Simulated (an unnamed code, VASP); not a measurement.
# Cross-check of SnO2 (Cassiterite) between VASP and the unnamed code

One calculation is typed for both programs; each brings its own data sets and cutoff. How far apart do they land?

Method: plane waves, with VASP 6.6.1 beside it; zone-centre phonons at LDA and relaxation of cell and atoms at r2SCAN, in the unnamed code.

### Step 1. The starting structure

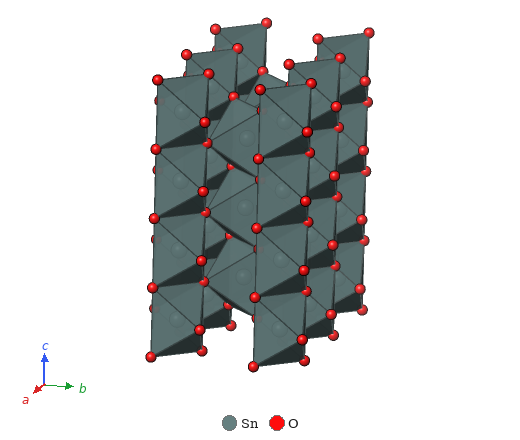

The starting structure, seen slightly off an axis (tin teal, oxygen red). 2×1×3 cells are drawn. Some periodic images of atoms are drawn too.

Coordinates:

```cif
data_structure
_symmetry_space_group_name_H-M 'P 1'
_symmetry_Int_Tables_number 1
_cell_length_a 4.7380
_cell_length_b 4.7380
_cell_length_c 3.1865
_cell_angle_alpha 90.000
_cell_angle_beta 90.000
_cell_angle_gamma 90.000
_cell_volume 71.53
loop_
_atom_site_label
_atom_site_type_symbol
_atom_site_fract_x
_atom_site_fract_y
_atom_site_fract_z
_atom_site_occupancy
Sn1 Sn 0.50000 0.50000 0.50000 1
Sn2 Sn 0.00000 0.00000 0.00000 1
O3 O 0.80594 0.19406 0.50000 1
O4 O 0.69406 0.69406 0.00000 1
O5 O 0.19406 0.80594 0.50000 1
O6 O 0.30594 0.30594 0.00000 1
```

### Step 2. VASP: zone-centre phonons, LDA

Second derivatives magnify differences that forces hide, and they need a tight electronic threshold.

Lines of VASP's logs that name or quote its potential files are left out.

Input file INCAR:

```
SYSTEM = SnO2
PREC = Accurate
ENCUT = 520
EDIFF = 1E-08
NELM = 100
ISMEAR = 0
SIGMA = 0.03
LREAL = .FALSE.
ALGO = Normal
GGA = CA
NBANDS = 32
LORBIT = 11
LWAVE = .FALSE.
LCHARG = .FALSE.
KPAR = 8
IBRION = 6
NFREE = 2
POTIM = 0.015
NSW = 1
ISIF = 2
```

Input file POSCAR:

```
SnO2
1.0
    4.7380000000      0.0000000000      0.0000000000
    0.0000000000      4.7380000000      0.0000000000
    0.0000000000      0.0000000000      3.1865000000
Sn O
2 4
Direct
    0.5000000000      0.5000000000      0.5000000000
    0.0000000000      0.0000000000      0.0000000000
    0.8059365171      0.1940634829      0.5000000000
    0.6940634829      0.6940634829      0.0000000000
    0.1940634829      0.8059365171      0.5000000000
    0.3059365171      0.3059365171      0.0000000000
```

Input file KPOINTS:

```
Automatic mesh
0
Gamma
6 6 6
0 0 0
```

Potentials, in the order of the species: Sn_d and O (LDA family, release 64).

The run is started by

```console
$ mpirun -np 8 vasp_std
```

Numbers of over 12 decimals in the logs are rounded to 6 here.

The program printed:

```text
[banner, memory and clock lines left out]
running    8 mpi-ranks, on    1 nodes
 distrk:  each k-point on    1 cores,    8 groups
 distr:  one band on    1 cores,    1 groups

 POSCAR found type information on POSCAR SnO
 POSCAR found :  2 types and       6 ions
|                                                                             |
|           W    W    AA    RRRRR   N    N  II  N    N   GGGG   !!!           |
|           W    W   A  A   R    R  NN   N  II  NN   N  G    G  !!!           |
|           W    W  A    A  R    R  N N  N  II  N N  N  G       !!!           |
|           W WW W  AAAAAA  RRRRR   N  N N  II  N  N N  G  GGG   !            |
|           WW  WW  A    A  R   R   N   NN  II  N   NN  G    G                |
|           W    W  A    A  R    R  N    N  II  N    N   GGGG   !!!           |
|                                                                             |
|     For optimal performance we recommend to set                             |
|       NCORE = 2 up to number-of-cores-per-socket                            |
|     NCORE specifies how many cores store one orbital (NPAR=cpu/NCORE).      |
|     This setting can greatly improve the performance of VASP for DFT.       |
|     The default, NCORE=1 might be grossly inefficient on modern             |
|     multi-core architectures or massively parallel machines. Do your        |
|     Unfortunately you need to use the default for GW and RPA                |
|     calculations (for HF NCORE is supported but not extensively tested      |
|     yet).                                                                   |
|                                                                             |

 LDA part: xc-table for (Slater(with rela. corr.)+CA(PZ))
 , standard interpolation
 POSCAR, INCAR and KPOINTS ok, starting setup
 FFT: planning ... GRIDC
 FFT: planning ... GRID_SOFT
 FFT: planning ... GRID
 WAVECAR not read
 entering main loop
       N       E                     dE             d eps       ncg     rms          rms(c)
DAV:   1     0.625133706217E+03    0.62513E+03   -0.26285E+04  2824   0.255E+03
DAV:   2     0.464714931452E+02   -0.57866E+03   -0.55486E+03  2856   0.671E+02
DAV:   3    -0.440623385592E+02   -0.90534E+02   -0.89476E+02  2984   0.220E+02
DAV:   4    -0.483031143497E+02   -0.42408E+01   -0.42266E+01  3072   0.528E+01
DAV:   5    -0.484388718900E+02   -0.13576E+00   -0.13570E+00  3288   0.953E+00    0.158E+01
DAV:   6    -0.423344819825E+02    0.61044E+01   -0.22087E+01  4120   0.701E+01    0.615E+00
DAV:   7    -0.423736624459E+02   -0.39180E-01   -0.21168E+00  2912   0.840E+00    0.325E+00
DAV:   8    -0.422974214546E+02    0.76241E-01   -0.29681E-01  3976   0.523E+00    0.755E-01
DAV:   9    -0.422802639925E+02    0.17157E-01   -0.68805E-02  4048   0.386E+00    0.135E-01
DAV:  10    -0.422804042389E+02   -0.14025E-03   -0.47153E-03  3672   0.605E-01    0.481E-02
DAV:  11    -0.422804106602E+02   -0.64213E-05   -0.23930E-04  4064   0.209E-01    0.216E-02
DAV:  12    -0.422804143917E+02   -0.37315E-05   -0.24267E-05  3432   0.434E-02    0.155E-02
DAV:  13    -0.422804104793E+02    0.39124E-05   -0.14460E-05  4176   0.486E-02    0.175E-03
DAV:  14    -0.422804105882E+02   -0.10893E-06   -0.14503E-06  3072   0.921E-03    0.811E-04
DAV:  15    -0.422804105936E+02   -0.53706E-08   -0.74226E-08  3456   0.215E-03
   1 F= -.42280411E+02 E0= -.42280411E+02  d E =-.123551E-27
[... from here on, the cycles between the ionic steps are left out ...]
   2 F= -.42277677E+02 E0= -.42277677E+02  d E =-.120646E-22
   3 F= -.42277677E+02 E0= -.42277677E+02  d E =-.120605E-22
   4 F= -.42278128E+02 E0= -.42278128E+02  d E =-.225248E-23
   5 F= -.42278128E+02 E0= -.42278128E+02  d E =-.225994E-23
   6 F= -.42278893E+02 E0= -.42278893E+02  d E =-.363161E-27
   7 F= -.42278880E+02 E0= -.42278880E+02  d E =-.335638E-21
   8 F= -.42278929E+02 E0= -.42278929E+02  d E =-.580452E-23
 Finite differences progress:
  Degree of freedom:   4/  4
  Displacement:        1/  2
  Total:               7/  8
 bond charge predicted
       N       E                     dE             d eps       ncg     rms          rms(c)
DAV:   1    -0.422748805054E+02    0.40484E-02   -0.39055E+00  4424   0.107E+01    0.267E-01
DAV:   2    -0.422795362969E+02   -0.46558E-02   -0.58832E-02  5440   0.167E+00    0.145E-01
DAV:   3    -0.422789838353E+02    0.55246E-03   -0.15653E-03  5368   0.330E-01    0.564E-02
DAV:   4    -0.422789263310E+02    0.57504E-04   -0.47852E-04  5792   0.164E-01    0.192E-02
DAV:   5    -0.422789297158E+02   -0.33848E-05   -0.66643E-05  4944   0.582E-02    0.119E-02
DAV:   6    -0.422789292141E+02    0.50163E-06   -0.28445E-06  5960   0.163E-02    0.426E-03
DAV:   7    -0.422789288706E+02    0.34355E-06   -0.99834E-07  5320   0.941E-03    0.565E-04
DAV:   8    -0.422789288955E+02   -0.24942E-07   -0.26666E-07  5352   0.337E-03    0.505E-04
DAV:   9    -0.422789288944E+02    0.11205E-08   -0.76558E-09  3392   0.855E-04
   9 F= -.42278929E+02 E0= -.42278929E+02  d E =-.579382E-23
 Finite differences progress:
  Degree of freedom:   4/  4
  Displacement:        2/  2
  Total:               8/  8
```

OUTCAR, selected parts (step 2):

```text
ion  position               nearest neighbor table
   1  0.500  0.500  0.500-   3 2.05   5 2.05   4 2.06   6 2.06   4 2.06   6 2.06   2 3.71   2 3.71
                             2 3.71   2 3.71   2 3.71   2 3.71   2 3.71   2 3.71
   2  0.000  0.000  0.000-   4 2.05   6 2.05   5 2.06   3 2.06   3 2.06   5 2.06   1 3.71   1 3.71
                             1 3.71   1 3.71   1 3.71   1 3.71   1 3.71   1 3.71
   3  0.806  0.194  0.500-   1 2.05   2 2.06   2 2.06
   4  0.694  0.694  0.000-   2 2.05   1 2.06   1 2.06
   5  0.194  0.806  0.500-   1 2.05   2 2.06   2 2.06
   6  0.306  0.306  0.000-   2 2.05   1 2.06   1 2.06

  LATTYP: Found a simple tetragonal cell.
 ALAT       =     4.7380000000
 C/A-ratio  =     0.6725411566

 Subroutine GETGRP returns: Found 16 space group operations
 (whereof  8 operations were pure point group operations)

The static configuration has the point symmetry D_2h.
 The point group associated with its full space group is D_4h.

 Found     40 irreducible k-points:

   k-points           NKPTS =     40   k-points in BZ     NKDIM =     40   number of bands    NBANDS=     32

   dimension x,y,z NGX =    36 NGY =   36 NGZ =   24
   dimension x,y,z NGXF=    72 NGYF=   72 NGZF=   48

   ENCUT  =  520.0 eV  38.22 Ry    6.18 a.u.   8.81  8.81  5.92*2*pi/ulx,y,z

   NELECT =      52.0000    total number of electrons

 k-points in reciprocal lattice and weights: Automatic mesh
   0.00000000  0.00000000  0.00000000       0.005
   0.16666667  0.00000000  0.00000000       0.019
   0.33333333  0.00000000  0.00000000       0.019
   0.50000000  0.00000000  0.00000000       0.009
   0.16666667  0.16666667  0.00000000       0.019
   0.33333333  0.16666667  0.00000000       0.037
   0.50000000  0.16666667  0.00000000       0.019
   0.33333333  0.33333333  0.00000000       0.019
   0.50000000  0.33333333  0.00000000       0.019
[...]
0.50000000  0.33333333  0.50000000       0.019
   0.50000000  0.50000000  0.50000000       0.005

 average (electrostatic) potential at core
       1 -99.2044       2 -99.2042       3 -68.9954       4 -68.9956       5 -68.9957
       6 -68.9956

 E-fermi :   6.0690

 k-point     1 :       0.0000    0.0000    0.0000
  band No.  band energies     occupation
    ...
     22       4.5975      2.00000
     23       4.5977      2.00000
     24       5.0586      2.00000
     25       5.0589      2.00000
     26       5.8699      2.00000
     27       7.0139      0.00000
     28      11.8274      0.00000
     29      11.9461      0.00000
     30      11.9461      0.00000
     31      15.9368      0.00000
    ...

 k-point     2 :       0.1667    0.0000    0.0000
  band No.  band energies     occupation
    ...
     22       4.5064      2.00000
     23       4.6045      2.00000
     24       4.6203      2.00000
     25       5.0789      2.00000
     26       5.7248      2.00000
     27       7.7082      0.00000
     28      11.5939      0.00000
     29      12.0639      0.00000
     30      12.2074      0.00000
     31      16.2215      0.00000
    ...

 k-point     3 :       0.3333    0.0000    0.0000
  band No.  band energies     occupation
    ...
     22       4.1869      2.00000
     23       4.6212      2.00000
     24       4.6425      2.00000
     25       5.1312      2.00000
     26       5.4138      2.00000
     27       8.9531      0.00000
     28      11.0860      0.00000
     29      12.4083      0.00000
     30      12.5752      0.00000
     31      16.5788      0.00000
    ...

  FREE ENERGIE OF THE ION-ELECTRON SYSTEM (eV)
  ---------------------------------------------------
  free  energy   TOTEN  =       -42.2789288944 eV

  energy  without entropy=      -42.2789288944  energy(sigma->0) =      -42.27892889

 Eigenvectors and eigenvalues of the dynamical matrix
 ----------------------------------------------------

   1 f  =   22.584321 THz   141.901473 2PiTHz  753.331854 cm-1    93.401204 meV
             X         Y         Z           dx          dy          dz
      2.369000  2.369000  1.593250    -0.000000   -0.000000    0.000000
      0.000000  0.000000  0.000000     0.000000   -0.000000    0.000000
      3.818527  0.919473  1.593250     0.353553   -0.353553    0.000000
      3.288473  3.288473  0.000000     0.353553    0.353553    0.000000
      0.919473  3.818527  1.593250    -0.353553    0.353553    0.000000
      1.449527  1.449527  0.000000    -0.353553   -0.353553   -0.000000

   2 f  =   18.767981 THz   117.922700 2PiTHz  626.032449 cm-1    77.618096 meV
             X         Y         Z           dx          dy          dz
      2.369000  2.369000  1.593250     0.000000    0.000000   -0.000000
      0.000000  0.000000  0.000000     0.000000    0.000000    0.000000
      3.818527  0.919473  1.593250     0.353553   -0.353553   -0.000000
      3.288473  3.288473  0.000000    -0.353553   -0.353553    0.000000
      0.919473  3.818527  1.593250    -0.353553    0.353553   -0.000000
      1.449527  1.449527  0.000000     0.353553    0.353553    0.000000

   3 f  =   17.958092 THz   112.834021 2PiTHz  599.017478 cm-1    74.268668 meV
             X         Y         Z           dx          dy          dz
      2.369000  2.369000  1.593250     0.158530    0.168942    0.000000
      0.000000  0.000000  0.000000     0.103656    0.118972   -0.000000
      3.818527  0.919473  1.593250     0.117344    0.073395    0.000000
      3.288473  3.288473  0.000000    -0.474310   -0.465390   -0.000000
      0.919473  3.818527  1.593250     0.117344    0.073395    0.000000
      1.449527  1.449527  0.000000    -0.474310   -0.465390   -0.000000

   4 f  =   17.958092 THz   112.834021 2PiTHz  599.017478 cm-1    74.268668 meV
             X         Y         Z           dx          dy          dz
      2.369000  2.369000  1.593250     0.118972   -0.103656   -0.000000
      0.000000  0.000000  0.000000     0.168942   -0.158530   -0.000000
      3.818527  0.919473  1.593250    -0.465390    0.474310    0.000000
      3.288473  3.288473  0.000000     0.073395   -0.117344    0.000000
      0.919473  3.818527  1.593250    -0.465390    0.474310   -0.000000
      1.449527  1.449527  0.000000     0.073395   -0.117344    0.000000

   5 f  =   16.806455 THz   105.598070 2PiTHz  560.602992 cm-1    69.505881 meV
             X         Y         Z           dx          dy          dz
      2.369000  2.369000  1.593250     0.000000    0.000000   -0.208755
      0.000000  0.000000  0.000000     0.000000    0.000000    0.208755
      3.818527  0.919473  1.593250     0.000000    0.000000   -0.477714
      3.288473  3.288473  0.000000    -0.000000   -0.000000    0.477714
      0.919473  3.818527  1.593250     0.000000   -0.000000   -0.477714
      1.449527  1.449527  0.000000    -0.000000   -0.000000    0.477714

   6 f  =   14.019426 THz    88.086650 2PiTHz  467.637707 cm-1    57.979660 meV
             X         Y         Z           dx          dy          dz
      2.369000  2.369000  1.593250    -0.000000    0.000000    0.000000
      0.000000  0.000000  0.000000    -0.000000   -0.000000    0.000000
      3.818527  0.919473  1.593250     0.000000    0.000000    0.700797
      3.288473  3.288473  0.000000     0.000000   -0.000000    0.094251
      0.919473  3.818527  1.593250    -0.000000   -0.000000   -0.700797
      1.449527  1.449527  0.000000     0.000000    0.000000   -0.094251

   7 f  =   14.019426 THz    88.086650 2PiTHz  467.637707 cm-1    57.979660 meV
             X         Y         Z           dx          dy          dz
      2.369000  2.369000  1.593250    -0.000000   -0.000000    0.000000
      0.000000  0.000000  0.000000    -0.000000   -0.000000    0.000000
      3.818527  0.919473  1.593250     0.000000   -0.000000    0.094251
      3.288473  3.288473  0.000000     0.000000   -0.000000   -0.700797
      0.919473  3.818527  1.593250    -0.000000   -0.000000   -0.094251
      1.449527  1.449527  0.000000     0.000000    0.000000    0.700797

   8 f  =   13.929546 THz    87.521917 2PiTHz  464.639634 cm-1    57.607947 meV
             X         Y         Z           dx          dy          dz
      2.369000  2.369000  1.593250    -0.000000    0.000000   -0.326114
      0.000000  0.000000  0.000000    -0.000000    0.000000   -0.326114
      3.818527  0.919473  1.593250    -0.000000   -0.000000    0.443649
      3.288473  3.288473  0.000000     0.000000    0.000000    0.443649
      0.919473  3.818527  1.593250     0.000000    0.000000    0.443649
      1.449527  1.449527  0.000000    -0.000000    0.000000    0.443649

   9 f  =   10.407695 THz    65.393475 2PiTHz  347.163331 cm-1    43.042748 meV
             X         Y         Z           dx          dy          dz
      2.369000  2.369000  1.593250     0.000000   -0.000000    0.000000
      0.000000  0.000000  0.000000     0.000000    0.000000    0.000000
      3.818527  0.919473  1.593250    -0.353553   -0.353553    0.000000
      3.288473  3.288473  0.000000    -0.353553    0.353553   -0.000000
      0.919473  3.818527  1.593250     0.353553    0.353553   -0.000000
      1.449527  1.449527  0.000000     0.353553   -0.353553    0.000000

  10 f  =    8.395876 THz    52.752842 2PiTHz  280.056264 cm-1    34.722536 meV
             X         Y         Z           dx          dy          dz
      2.369000  2.369000  1.593250    -0.066700    0.672467   -0.000000
      0.000000  0.000000  0.000000    -0.105748   -0.677456    0.000000
      3.818527  0.919473  1.593250     0.119205    0.070758   -0.000000
      3.288473  3.288473  0.000000     0.115307   -0.063974   -0.000000
      0.919473  3.818527  1.593250     0.119205    0.070758    0.000000
      1.449527  1.449527  0.000000     0.115307   -0.063974    0.000000

  11 f  =    8.395876 THz    52.752842 2PiTHz  280.056264 cm-1    34.722536 meV
             X         Y         Z           dx          dy          dz
      2.369000  2.369000  1.593250     0.677456   -0.105748   -0.000000
      0.000000  0.000000  0.000000    -0.672467   -0.066700    0.000000
      3.818527  0.919473  1.593250     0.063974    0.115307   -0.000000
      3.288473  3.288473  0.000000    -0.070758    0.119205   -0.000000
      0.919473  3.818527  1.593250     0.063974    0.115307    0.000000
      1.449527  1.449527  0.000000    -0.070758    0.119205   -0.000000

  12 f  =    6.719085 THz    42.217258 2PiTHz  224.124562 cm-1    27.787892 meV
             X         Y         Z           dx          dy          dz
      2.369000  2.369000  1.593250    -0.320741   -0.320774    0.000000
      0.000000  0.000000  0.000000    -0.028445   -0.028819    0.000000
      3.818527  0.919473  1.593250     0.444049    0.444085   -0.000000
      3.288473  3.288473  0.000000     0.030596    0.031113   -0.000000
      0.919473  3.818527  1.593250     0.444049    0.444085    0.000000
      1.449527  1.449527  0.000000     0.030596    0.031113    0.000000

  13 f  =    6.719085 THz    42.217258 2PiTHz  224.124562 cm-1    27.787892 meV
             X         Y         Z           dx          dy          dz
      2.369000  2.369000  1.593250     0.028819   -0.028445   -0.000000
      0.000000  0.000000  0.000000     0.320774   -0.320741   -0.000000
      3.818527  0.919473  1.593250    -0.031113    0.030596   -0.000000
      3.288473  3.288473  0.000000    -0.444085    0.444049   -0.000000
      0.919473  3.818527  1.593250    -0.031113    0.030596   -0.000000
      1.449527  1.449527  0.000000    -0.444085    0.444049   -0.000000
    [... 42 further lines ...]
      3.288473  3.288473  0.000000     0.000000    0.000000   -0.230598
      0.919473  3.818527  1.593250     0.000000    0.000000   -0.230598
      1.449527  1.449527  0.000000     0.000000    0.000000   -0.230598

 ELASTIC MODULI CONTR FROM IONIC RELAXATION (kBar)
 Direction    XX          YY          ZZ          XY          YZ          ZX
 --------------------------------------------------------------------------------
 XX         -76.3772     56.2948    -46.9145      0.0000      0.0000      0.0000
 YY          56.2948    -76.3772    -46.9145      0.0000     -0.0000      0.0000
 ZZ         -46.9145    -46.9145   -219.1929      0.0000     -0.0000      0.0000
 XY           0.0000     -0.0000      0.0000    -28.3593     -0.0000     -0.0000
 YZ           0.0000     -0.0000     -0.0000     -0.0000   -224.5777     -0.0000
 ZX           0.0000      0.0000      0.0000     -0.0000     -0.0000   -224.5776
 --------------------------------------------------------------------------------

 total charge
# of ion       s       p       d       tot
------------------------------------------
    1        0.894   1.125  10.389  12.408
    2        0.894   1.125  10.389  12.408
    3        1.549   3.493   0.000   5.042
    4        1.549   3.493   0.000   5.042
    5        1.549   3.493   0.000   5.042
    6        1.549   3.493   0.000   5.042
--------------------------------------------------
tot          7.984  16.224  20.779  44.987

[... 1 further part left out ...]
```

(Continued in part 2 of 2.)

[Lines on the potential files, build, host, timing and source positions are cut from VASP's logs without a mark.]

[Logs are printed without paths, hosts, clocks, repeated set-up lines and the standing remarks that a program may print on its own settings, such as how far it seeks lower states.]

[Hosts, paths, dates, database ids (printed as entryN), source tags and the programs' standing remarks are cut or masked in the printed files.]
